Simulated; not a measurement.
# MoOs (P-6m2): all-electron equation of state from a Python script

Where is the equilibrium volume of MoOs (P-6m2) with all electrons, and how stiff is it? Wanted for MoOs (P-6m2): an all-electron equation of state.

All numbers are computed with the Python package of the program. Level of theory: DFT PBEsol, all-electron LAPW.

## (1) Starting point

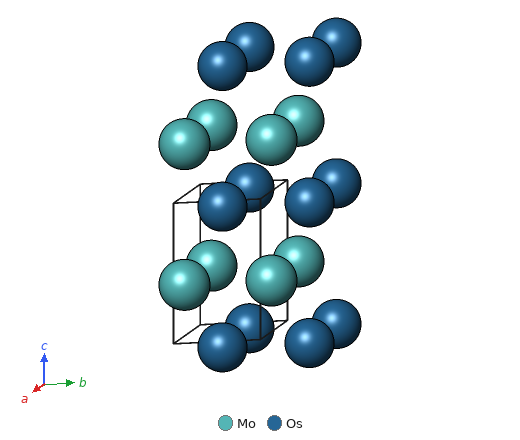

The starting structure, viewed slightly off an axis; molybdenum teal, osmium blue. 2×2×2 cells are drawn. Atoms on cell faces are repeated.

The script holds or builds the structure itself.

## (2) The script

The input, eos_lapw.py:

```python
# -*- coding: utf-8 -*-
"""All-electron equation of state of MoOs."""

import dft as az
from ase.eos import EquationOfState
from ase.units import GPa
import numpy as np

params = {
    "xc": "pbesol",
    "occupations": "cold",
    "smearing_width": 0.15,
    "tolerance": 1e-07,
    "n_empty": 12,
    "kmesh": (12, 12, 7),
}

VECTORS = np.array([
    [2.781756, 0.0, 0.0],
    [-1.390878, 2.409071, 0.0],
    [0.0, 0.0, 4.507055],
])
SITES = [
    ("Mo", (2 / 3, 1 / 3, 0.5)),
    ("Os", (1 / 3, 2 / 3, 0.0)),
]


def crystal_on(cell):
    crystal = az.Crystal(lattice=az.Lattice.of(cell))
    for symbol, position in SITES:
        crystal = crystal.atom(symbol, position)
    return crystal

volumes, energies = [], []
for scale in np.linspace(0.94, 1.06, 7):
    cell = VECTORS * scale ** (1 / 3)
    calculation = (
        crystal_on(cell).calculation()
        .functional(params["xc"])
        .occupations(params["occupations"], width=params["smearing_width"])
        .scf(tolerance=params["tolerance"], extra_bands=params["n_empty"])
        .kpoints(*params["kmesh"])
        .pseudopotentials("all_electron", lapw=True)
    )
    summary = calculation.run(threads=1, backend="cpu").report
    volumes.append(abs(np.linalg.det(cell)) / len(SITES))
    energies.append(summary["free_energy_ev"] / len(SITES))
    print(f"{scale:.3f} {volumes[-1]:9.4f} A^3/atom {energies[-1]:16.5f} eV/atom  (estimated basis error {1000 * summary['lapw_basis_errors']['total_ev_per_atom']:.2f} meV/atom)")
v0, e0, bulk = EquationOfState(volumes, energies, eos="birchmurnaghan").fit()
print(f"V0 = {v0:.4f} A^3/atom, B0 = {bulk / GPa:.1f} GPa")
```

## (3) The calls as engine input

The engine receives this input (first run):

```yaml
crystal:
  lattice:
    - [2.724969535436166, 0.0, 0.0]
    - [-1.362484767718083, 2.3598924865095063, 0.0]
    - [0.0, 0.0, 4.415048469217015]
  atoms:
    - { symbol: Mo, position: [0.6666666666666666, 0.3333333333333333, 0.5] }
    - { symbol: Os, position: [0.3333333333333333, 0.6666666666666666, 0.0] }
kpoints:
  mp_grid:
    grid: [12, 12, 7]
hamiltonian:
  xc: pbesol
  pseudopotentials:
    kind: all_electron
    lapw: {}
scf:
  n_extra_bands: 12
  convergence:
    dr2_threshold: 1.0e-07
  occupations:
    method: cold
    width: 0.15
```

## (4) The run

Launch:

```console
python eos_lapw.py
```

The log of the run:

```text
0.940   14.1958 A^3/atom    -289705.79258 eV/atom  (estimated basis error 0.04 meV/atom)
0.960   14.4978 A^3/atom    -289705.80280 eV/atom  (estimated basis error 0.04 meV/atom)
0.980   14.7999 A^3/atom    -289705.79929 eV/atom  (estimated basis error 0.04 meV/atom)
1.000   15.1019 A^3/atom    -289705.78351 eV/atom  (estimated basis error 0.04 meV/atom)
1.020   15.4039 A^3/atom    -289705.75676 eV/atom  (estimated basis error 0.04 meV/atom)
1.040   15.7060 A^3/atom    -289705.72024 eV/atom  (estimated basis error 0.04 meV/atom)
1.060   16.0080 A^3/atom    -289705.67501 eV/atom  (estimated basis error 0.04 meV/atom)
V0 = 14.5665 A^3/atom, B0 = 342.5 GPa
```

It took 8.6 min on 1 thread of Arm Neoverse V2, shared host; peak memory 0.64 GiB.

## (5) Inputs of later runs

The engine's inputs for some of the other runs:

Run 3, against run 1:

```diff
@@ -3,3 +3,3 @@
-    - [2.724969535436166, 0.0, 0.0]
-    - [-1.362484767718083, 2.3598924865095063, 0.0]
-    - [0.0, 0.0, 4.415048469217015]
+    - [2.763085934104361, 0.0, 0.0]
+    - [-1.3815429670521806, 2.392902251081233, 0.0]
+    - [0.0, 0.0, 4.476805397286725]
```

Run 4, against run 1:

```diff
@@ -3,3 +3,3 @@
-    - [2.724969535436166, 0.0, 0.0]
-    - [-1.362484767718083, 2.3598924865095063, 0.0]
-    - [0.0, 0.0, 4.415048469217015]
+    - [2.781756, 0.0, 0.0]
+    - [-1.390878, 2.409071, 0.0]
+    - [0.0, 0.0, 4.507055]
```

Run 5, against run 1:

```diff
@@ -3,3 +3,3 @@
-    - [2.724969535436166, 0.0, 0.0]
-    - [-1.362484767718083, 2.3598924865095063, 0.0]
-    - [0.0, 0.0, 4.415048469217015]
+    - [2.800178762055102, 0.0, 0.0]
+    - [-1.400089381027551, 2.4250255775426908, 0.0]
+    - [0.0, 0.0, 4.536903916236455]
```

## (6) The engine's runs

The 7 runs, in the order started:

```
run  volume (Å³/atom)  energy from run 2 (meV/atom)  SCF cycles  CPU time (s)
  1            14.196                         10.23          11            73
  2            14.498                          0.00          11            72
  3            14.800                          3.51          12            74
  4            15.102                         19.30          12            74
  5            15.404                         46.04          12            73
  6            15.706                         82.56          12            74
  7            16.008                        127.80          12            74
```

Energies are free energies F = E - TS of the smeared occupations. 

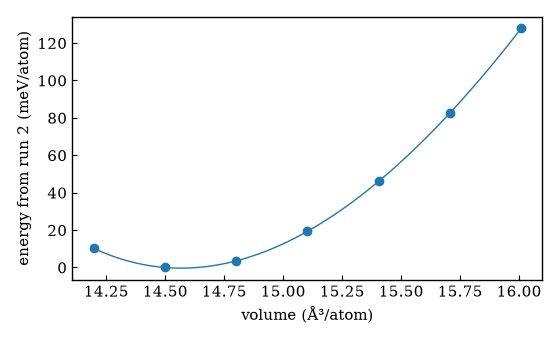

Energy against volume; the line is a third-order Birch-Murnaghan fit.

## (7) What came out

| quantity | value |
| --- | --- |
| runs compared | 7 |
| range of energy | 127.80 meV/atom |
| lowest point, volume (Å³/atom) | 14.498 |
| equilibrium volume (fit) | 14.57 Å³/atom |
| bulk modulus (fit) | 342 GPa |

What this shows: A third-order Birch-Murnaghan fit through the 7 points has its minimum at 14.57 Å³ an atom, 3.5 % below the typed cell, with a bulk modulus of 342 GPa and dB/dP = 4.5. From that minimum the energy rises by 10.6 meV an atom on the compressed side and 128.2 meV on the expanded side. The window is off centre, so dB/dP is rough. Reading the output:
- Spin is left out of this run.
- Shape and fractional positions are held along the curve, so the bulk modulus is an upper value where they are free to relax, by a factor of two or more in layered or hydrogen-bonded cells.
- Spin-orbit coupling, which matters for elements this heavy, is left out.
- The structure comes from a database of computed cells and needn't be a stable or known phase.
